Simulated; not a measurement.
The calculation's input:

```
crystal:
  lattice:
    - [5.8817883006, 0.0, 0.0]
    - [-2.9408941503, 5.093778088, 0.0]
    - [0.0, 0.0, 5.0909065051]
  atoms:
    - { symbol: Sn, position: [0.3333333333, 0.6666666667, 0.75] }
    - { symbol: Sn, position: [0.6666666667, 0.3333333333, 0.25] }
    - { symbol: Au, position: [0.165444289, 0.3308885779, 0.25] }
    - { symbol: Au, position: [0.6691114221, 0.834555711, 0.25] }
    - { symbol: Au, position: [0.165444289, 0.834555711, 0.25] }
    - { symbol: Au, position: [0.834555711, 0.6691114221, 0.75] }
    - { symbol: Au, position: [0.3308885779, 0.165444289, 0.75] }
    - { symbol: Au, position: [0.834555711, 0.165444289, 0.75] }
basis:
  ecutwfc: 500
kpoints:
  mp_grid: { grid: [6, 6, 8] }
hamiltonian:
  xc: r2scan
scf:
  occupations: { method: gaussian, width: 0.15 }
output:
  forces: true
  stress: true
  eigenvalues: true
  write_density: true
  write_potential: true
  elf: true
  volumetric_format: npy
```

Command:

```sh
dft run input.yaml --threads 2 --pin off --max-ram 5120MiB --backend cpu --events-out ev --progress --plain --runs-dir out
```

Below, planes, directions and counts refer to the conventional cell (a = 5.88 Å, b = 5.88 Å, c = 5.09 Å, α = 90.00°, β = 90.00°, γ = 120.00°).

Space group P6₃/mmc; a structure from a database of computed crystals, not necessarily the ambient phase.

Level of theory: DFT r2SCAN, scalar-relativistic, plane waves, PAW.

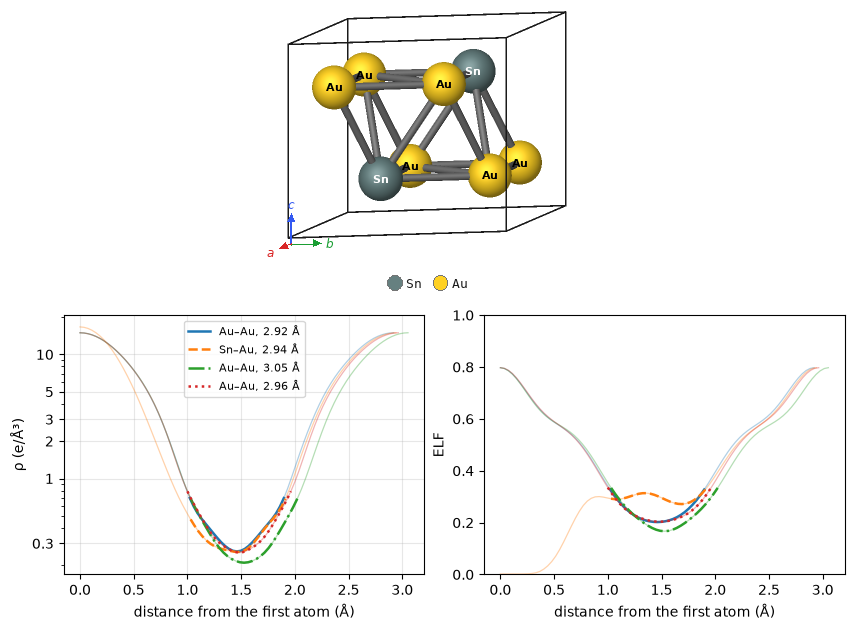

SnAu3. Valence pseudo-density and ELF along straight lines between neighbouring atoms. Thin, pale parts lie inside the atomic spheres. The structure is drawn too.

In a PAW calculation such maps are meaningful between the atoms, not at the nuclei.

Compare the contacts.

Au–Au (2.92 Å): ρ is about 0.26 e/Å³ halfway; the ELF is about 0.20 at the midpoint: no shared electron pair shows on this line.
Sn–Au (2.94 Å): ρ is about 0.26 e/Å³ halfway; the ELF is about 0.30 at the midpoint (no shared electron pair shows on this line).
Au–Au (3.05 Å): the density is about 0.21 e/Å³ at the midpoint; the ELF is about 0.15 at the midpoint; no localised pair shows between them.
Au–Au (2.96 Å): the density is about 0.25 e/Å³ at the midpoint; the ELF is about 0.20 at the midpoint: no shared electron pair shows on this line.

Cost: the r2SCAN single point behind this (8 atoms in its input) took 23 s of wall time on 2 threads of virtual AMD Turin (Zen 5), with a peak memory of 1 GiB. The host was shared, so the time is rough. The program was a development build.
